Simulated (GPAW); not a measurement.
**Cost against accuracy in the optics of KTaO3**

Aim: to see which settings the spectrum of KTaO3 depends on, and what each costs.

Calculated with GPAW 26.7.0; DFT, PBE, plane-wave PAW (GPAW data sets), scalar-relativistic, RPA, optical limit.

### 1. Set-up

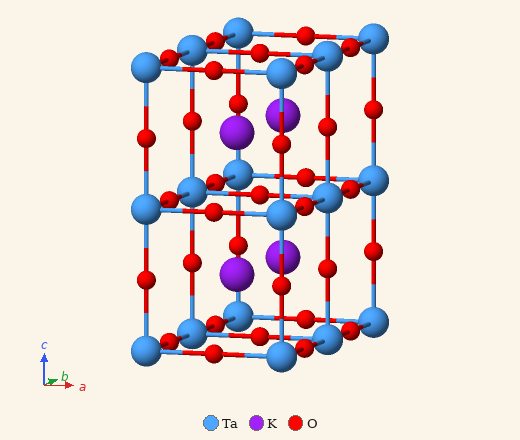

Start, viewed slightly off an axis; tantalum blue, potassium purple, oxygen red. 1×2×2 cells are drawn. Some periodic images of atoms are drawn too.

Coordinates:

```cif
data_structure
_symmetry_space_group_name_H-M 'Pm-3m'
_symmetry_Int_Tables_number 221
_cell_length_a 3.9883
_cell_length_b 3.9883
_cell_length_c 3.9883
_cell_angle_alpha 90.000
_cell_angle_beta 90.000
_cell_angle_gamma 90.000
_cell_volume 63.44
loop_
_atom_site_label
_atom_site_type_symbol
_atom_site_symmetry_multiplicity
_atom_site_Wyckoff_symbol
_atom_site_fract_x
_atom_site_fract_y
_atom_site_fract_z
_atom_site_occupancy
Ta1 Ta 1 a 0.00000 0.00000 0.00000 1
K1 K 1 b 0.50000 0.50000 0.50000 1
O1 O 3 d 0.00000 0.00000 0.50000 1
```

### 2. Dielectric function, RPA

Transitions between filled and empty bands, summed over the zone, give the optical response, so mesh, band count and broadening shape it.

The induced potential is part of this response.

The input, df.py:

```python
from gpaw.response.df import DielectricFunction

df = DielectricFunction('full.gpw', frequencies={'type': 'nonlinear', 'domega0': 0.03, 'omega2': 8},
                        ecut=50,
                        eta=0.15,
                        nbands=50,
                        txt='df.txt')
for direction in ['x']:
    df.get_dielectric_function(xc='RPA', direction=direction, filename=f'df_{direction}.csv')
```

Started as:

```
OMP_NUM_THREADS=1 python df.py
```

Numbers of over 12 decimals in the logs are rounded to 6 here.

What it wrote:

```text
Using integrator: PointIntegrator
NonLinearFrequencyDescriptor(from 0.000 to 98.221 eV, 539 points)
Nonperiodic BCs:  [False False False]
Using integrator: PointIntegrator
NonLinearFrequencyDescriptor(from 0.000 to 98.221 eV, 539 points)
Nonperiodic BCs:  [False False False]

Calculating chi0 body with:
    Ground state adapter containing:
    Number of spins: 1
    Number of kpoints: 343
    Number of irreducible kpoints: 20
    Number of completely occupied states: 20
    Number of partially occupied states: 20

    Linear response parametrization:
    q_c: [0.0, 0.0, 0.0]
[...]
Calculating chi0 optical extensions with:
    Ground state adapter containing:
    Number of spins: 1
    Number of kpoints: 343
    Number of irreducible kpoints: 20
    Number of completely occupied states: 20
    Number of partially occupied states: 20

    Linear response parametrization:
    Number of frequency points: 539
    Planewave cutoff: 50.0
    Number of bands: 50
    Number of planewaves: 57
    Broadening (eta): 0.15
Integrating chi0 head and wings.

Symmetries of q_c:
    Direct symmetries (Uq -> q): 48
    Indirect symmetries (TUq -> q): 0
In total 48 allowed symmetries.

20 groups of equivalent kpoints. 94.169096% reduction.

Integral kind: spectral function wings
```

It took 7.5 s on 1 thread of Intel Xeon Platinum 8375C at 2.90GHz (Ice Lake), shared host; peak memory 0.34 GiB.

Numbers from this step:

* electronic dielectric constant ε∞, mean over x, y and z (by symmetry where fewer were run): 4.780

The Im ε, E ∥ x has structure finer than the step of the table below, so its rows give means over 1 eV, whole bins alone (the curve runs from 0 to 14.0 eV). Peaks (eV: height): 3.1: 2.20, 4.1: 6.46, 5.4: 6.79, 6.1: 5.35, 8.3: 3.15, 9.2: 4.60, 10.8: 4.78.

Sum at mesh points, not converged in k; values under the direct gap are tails of Lorentzian lines. The Im ε, E ∥ x by photon energy; means over each step:

```
photon energy (eV)  Im ε, E ∥ x
                 1       0.0415
                 2        0.153
                 3         1.36
                 4         3.98
                 5         3.87
                 6         4.45
                 7         1.52
                 8         2.20
                 9         3.52
                10         3.57
                11         3.24
                12         1.71
                13         1.60
```

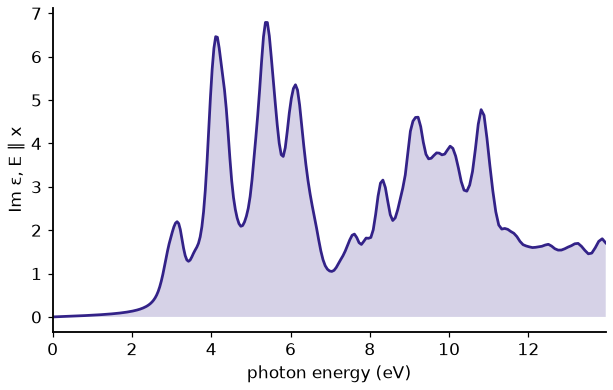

Im ε, E ∥ x against photon energy.

### 3. Scissors of 0.4 eV

The gap is opened by hand; the transitions move up and the static response falls.

Changes to df.py since step 2:

```diff
@@ -6,2 +6,3 @@
                         nbands=50,
+                        eshift=0.4,
                         txt='df.txt')
```

Started as:

```
OMP_NUM_THREADS=1 python df.py
```

What it wrote:

```text
Using integrator: PointIntegrator
NonLinearFrequencyDescriptor(from 0.000 to 98.221 eV, 539 points)
Nonperiodic BCs:  [False False False]
Using integrator: PointIntegrator
NonLinearFrequencyDescriptor(from 0.000 to 98.221 eV, 539 points)
Nonperiodic BCs:  [False False False]

Calculating chi0 body with:
    Ground state adapter containing:
    Number of spins: 1
    Number of kpoints: 343
    Number of irreducible kpoints: 20
    Number of completely occupied states: 20
    Number of partially occupied states: 20

    Linear response parametrization:
    q_c: [0.0, 0.0, 0.0]
[...]
Calculating chi0 optical extensions with:
    Ground state adapter containing:
    Number of spins: 1
    Number of kpoints: 343
    Number of irreducible kpoints: 20
    Number of completely occupied states: 20
    Number of partially occupied states: 20

    Linear response parametrization:
    Number of frequency points: 539
    Planewave cutoff: 50.0
    Number of bands: 50
    Number of planewaves: 57
    Broadening (eta): 0.15
Integrating chi0 head and wings.

Symmetries of q_c:
    Direct symmetries (Uq -> q): 48
    Indirect symmetries (TUq -> q): 0
In total 48 allowed symmetries.

20 groups of equivalent kpoints. 94.169096% reduction.

Integral kind: spectral function wings
```

Wall time 7.6 s (1 thread); peak memory 0.34 GiB.

This step gave:

* electronic dielectric constant ε∞, mean over x, y and z (by symmetry where fewer were run): 4.566

The Im ε has structure finer than the step of the table below, so its rows give means over 0.5 eV, whole bins alone (the curve runs from 0 to 14.0 eV). Peaks (eV: height): base run 3.14: 2.20, 4.11: 6.46, 5.37: 6.79, 6.12: 5.35, 8.33: 3.15, 9.22: 4.60, 10.81: 4.78; scissors of 0.4 eV 3.55: 2.19, 4.52: 6.47, 5.82: 6.80, 6.55: 5.35, 8.70: 3.17, 9.62: 4.61, 11.25: 4.79.

The runs together. The Im ε by photon energy; means over each step:

```
photon energy (eV)  base run  scissors of 0.4 eV
               0.5    0.0183              0.0140
               1.0    0.0402              0.0302
               1.5    0.0726              0.0518
               2.0     0.136              0.0865
               2.5     0.398               0.163
               3.0      1.74               0.575
               3.5      1.53                1.85
               4.0      4.79                1.70
               4.5      3.62                5.41
               5.0      3.27                2.96
               5.5      5.66                4.09
               6.0      4.63                5.18
               6.5      2.93                4.73
               7.0      1.19                2.37
               7.5      1.68                1.18
               8.0      2.03                1.74
               8.5      2.64                2.31
               9.0      3.87                2.60
               9.5      3.86                4.15
              10.0      3.77                3.75
              10.5      3.35                3.65
              11.0      3.63                3.65
              11.5      1.98                3.12
              12.0      1.65                1.91
              12.5      1.62                1.62
              13.0      1.61                1.61
              13.5      1.56                1.63
```

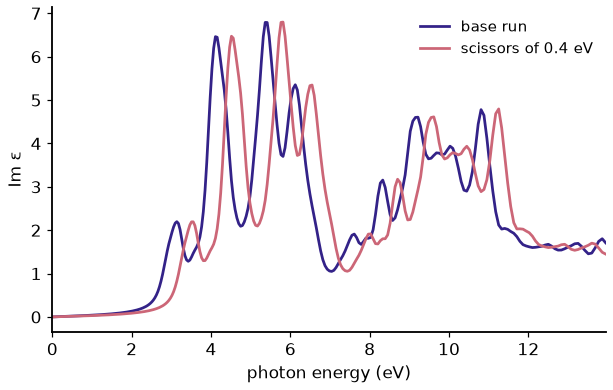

Im ε, plotted against photon energy.

ε∞ goes from 4.78 to 4.57, at about the same cost.

### 4. Scissors of 0.8 eV

Changes to df.py since step 3:

```diff
@@ -6,3 +6,3 @@
                         nbands=50,
-                        eshift=0.4,
+                        eshift=0.8,
                         txt='df.txt')
```

Started as:

```
OMP_NUM_THREADS=1 python df.py
```

What it wrote:

```text
Using integrator: PointIntegrator
NonLinearFrequencyDescriptor(from 0.000 to 98.221 eV, 539 points)
Nonperiodic BCs:  [False False False]
Using integrator: PointIntegrator
NonLinearFrequencyDescriptor(from 0.000 to 98.221 eV, 539 points)
Nonperiodic BCs:  [False False False]

Calculating chi0 body with:
    Ground state adapter containing:
    Number of spins: 1
    Number of kpoints: 343
    Number of irreducible kpoints: 20
    Number of completely occupied states: 20
    Number of partially occupied states: 20

    Linear response parametrization:
    q_c: [0.0, 0.0, 0.0]
[...]
Calculating chi0 optical extensions with:
    Ground state adapter containing:
    Number of spins: 1
    Number of kpoints: 343
    Number of irreducible kpoints: 20
    Number of completely occupied states: 20
    Number of partially occupied states: 20

    Linear response parametrization:
    Number of frequency points: 539
    Planewave cutoff: 50.0
    Number of bands: 50
    Number of planewaves: 57
    Broadening (eta): 0.15
Integrating chi0 head and wings.

Symmetries of q_c:
    Direct symmetries (Uq -> q): 48
    Indirect symmetries (TUq -> q): 0
In total 48 allowed symmetries.

20 groups of equivalent kpoints. 94.169096% reduction.

Integral kind: spectral function wings
```

It took 7.6 s on 1 thread; peak memory 0.34 GiB.

Read-outs, printed or worked out from the files:

| Property | Result |
| --- | --- |
| electronic dielectric constant ε∞, mean over x, y and z (by symmetry where fewer were run) | 4.379 |

The Im ε has structure finer than the step of the table below, so its rows give means over 0.5 eV, whole bins alone (the curve runs from 0 to 14.0 eV). Peaks (eV: height): base run 3.14: 2.20, 4.11: 6.46, 5.37: 6.79, 6.12: 5.35, 8.33: 3.15, 9.22: 4.60, 10.81: 4.78; scissors of 0.8 eV 3.94: 2.20, 4.93: 6.48, 6.18: 6.83, 6.93: 5.36, 9.09: 3.15, 9.96: 4.60, 11.63: 4.79.

The runs together. Im ε against photon energy; means over each step:

```
photon energy (eV)  base run  scissors of 0.8 eV
               0.5    0.0183              0.0111
               1.0    0.0402              0.0234
               1.5    0.0726              0.0390
               2.0     0.136              0.0614
               2.5     0.398               0.100
               3.0      1.74               0.196
               3.5      1.53               0.831
               4.0      4.79                1.81
               4.5      3.62                2.18
               5.0      3.27                5.57
               5.5      5.66                2.54
               6.0      4.63                4.96
               6.5      2.93                4.68
               7.0      1.19                4.59
               7.5      1.68                1.92
               8.0      2.03                1.27
               8.5      2.64                1.79
               9.0      3.87                2.53
               9.5      3.86                2.68
              10.0      3.77                4.25
              10.5      3.35                3.74
              11.0      3.63                3.48
              11.5      1.98                3.94
              12.0      1.65                2.64
              12.5      1.62                1.84
              13.0      1.61                1.62
              13.5      1.56                1.59
```

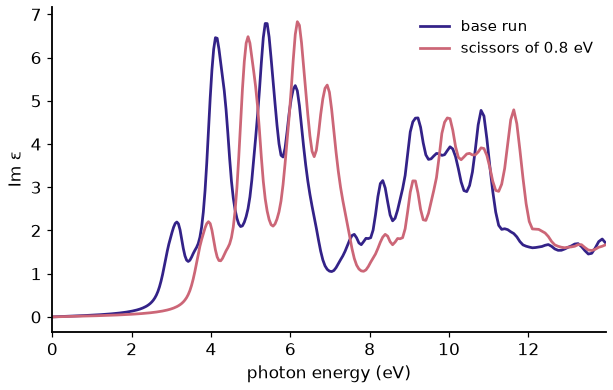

Im ε, plotted against photon energy.

ε∞ goes from 4.78 to 4.38, at about the same cost.

### 5. Scissors of 1.2 eV

Changes to df.py since step 4:

```diff
@@ -6,3 +6,3 @@
                         nbands=50,
-                        eshift=0.8,
+                        eshift=1.2,
                         txt='df.txt')
```

Started as:

```
OMP_NUM_THREADS=1 python df.py
```

What it wrote:

```text
Using integrator: PointIntegrator
NonLinearFrequencyDescriptor(from 0.000 to 98.221 eV, 539 points)
Nonperiodic BCs:  [False False False]
Using integrator: PointIntegrator
NonLinearFrequencyDescriptor(from 0.000 to 98.221 eV, 539 points)
Nonperiodic BCs:  [False False False]

Calculating chi0 body with:
    Ground state adapter containing:
    Number of spins: 1
    Number of kpoints: 343
    Number of irreducible kpoints: 20
    Number of completely occupied states: 20
    Number of partially occupied states: 20

    Linear response parametrization:
    q_c: [0.0, 0.0, 0.0]
[...]
Calculating chi0 optical extensions with:
    Ground state adapter containing:
    Number of spins: 1
    Number of kpoints: 343
    Number of irreducible kpoints: 20
    Number of completely occupied states: 20
    Number of partially occupied states: 20

    Linear response parametrization:
    Number of frequency points: 539
    Planewave cutoff: 50.0
    Number of bands: 50
    Number of planewaves: 57
    Broadening (eta): 0.15
Integrating chi0 head and wings.

Symmetries of q_c:
    Direct symmetries (Uq -> q): 48
    Indirect symmetries (TUq -> q): 0
In total 48 allowed symmetries.

20 groups of equivalent kpoints. 94.169096% reduction.

Integral kind: spectral function wings
```

The job ended after 7.6 s (1 thread; peak memory 0.34 GiB).

Numbers from this step:

| Item | Value |
| --- | --- |
| electronic dielectric constant ε∞, mean over x, y and z (by symmetry where fewer were run) | 4.215 |

The Im ε has structure finer than the step of the table below, so its rows give means over 1 eV, whole bins alone (the curve runs from 0 to 14.0 eV). Peaks (eV: height): base run 3.1: 2.20, 4.1: 6.46, 5.4: 6.79, 6.1: 5.35, 8.3: 3.15, 9.2: 4.60, 10.8: 4.78; scissors of 1.2 eV 4.3: 2.21, 5.3: 6.49, 6.6: 6.85, 7.3: 5.37, 9.5: 3.15, 10.4: 4.64, 12.0: 4.79.

The runs together. The Im ε by photon energy; means over each step:

```
photon energy (eV)  base run  scissors of 1.2 eV
                 1    0.0415              0.0190
                 2     0.153              0.0473
                 3      1.36               0.123
                 4      3.98                1.16
                 5      3.87                3.37
                 6      4.45                3.48
                 7      1.52                5.10
                 8      2.20                1.92
                 9      3.52                1.94
                10      3.57                3.33
                11      3.24                3.75
                12      1.71                3.43
                13      1.60                1.79
```

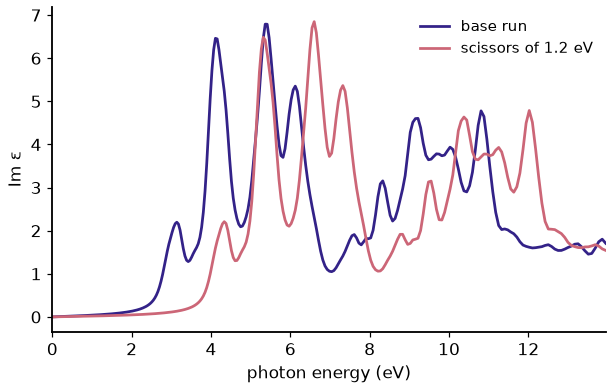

Im ε, plotted against photon energy.

ε∞ goes from 4.78 to 4.21, at about the same cost.

### 6. Scissors of 1.6 eV

Changes to df.py since step 5:

```diff
@@ -6,3 +6,3 @@
                         nbands=50,
-                        eshift=1.2,
+                        eshift=1.6,
                         txt='df.txt')
```

Started as:

```
OMP_NUM_THREADS=1 python df.py
```

What it wrote:

```text
Using integrator: PointIntegrator
NonLinearFrequencyDescriptor(from 0.000 to 98.221 eV, 539 points)
Nonperiodic BCs:  [False False False]
Using integrator: PointIntegrator
NonLinearFrequencyDescriptor(from 0.000 to 98.221 eV, 539 points)
Nonperiodic BCs:  [False False False]

Calculating chi0 body with:
    Ground state adapter containing:
    Number of spins: 1
    Number of kpoints: 343
    Number of irreducible kpoints: 20
    Number of completely occupied states: 20
    Number of partially occupied states: 20

    Linear response parametrization:
    q_c: [0.0, 0.0, 0.0]
[...]
Calculating chi0 optical extensions with:
    Ground state adapter containing:
    Number of spins: 1
    Number of kpoints: 343
    Number of irreducible kpoints: 20
    Number of completely occupied states: 20
    Number of partially occupied states: 20

    Linear response parametrization:
    Number of frequency points: 539
    Planewave cutoff: 50.0
    Number of bands: 50
    Number of planewaves: 57
    Broadening (eta): 0.15
Integrating chi0 head and wings.

Symmetries of q_c:
    Direct symmetries (Uq -> q): 48
    Indirect symmetries (TUq -> q): 0
In total 48 allowed symmetries.

20 groups of equivalent kpoints. 94.169096% reduction.

Integral kind: spectral function wings
```

Run time: 7.6 s. Hardware: 1 thread; peak memory 0.34 GiB.

Read-outs, printed or worked out from the files:

* electronic dielectric constant ε∞, mean over x, y and z (by symmetry where fewer were run): 4.069

(Continued in part 2 of 2.)

[Machine, clock and banner lines and Python warnings are left out of the logs.]

[Logs are printed without paths, hosts, clocks, repeated set-up lines and the standing remarks that a program may print on its own settings, such as how far it seeks lower states.]

[Hosts, paths, dates, database ids (printed as entryN), source tags and the programs' standing remarks are cut or masked in the printed files.]
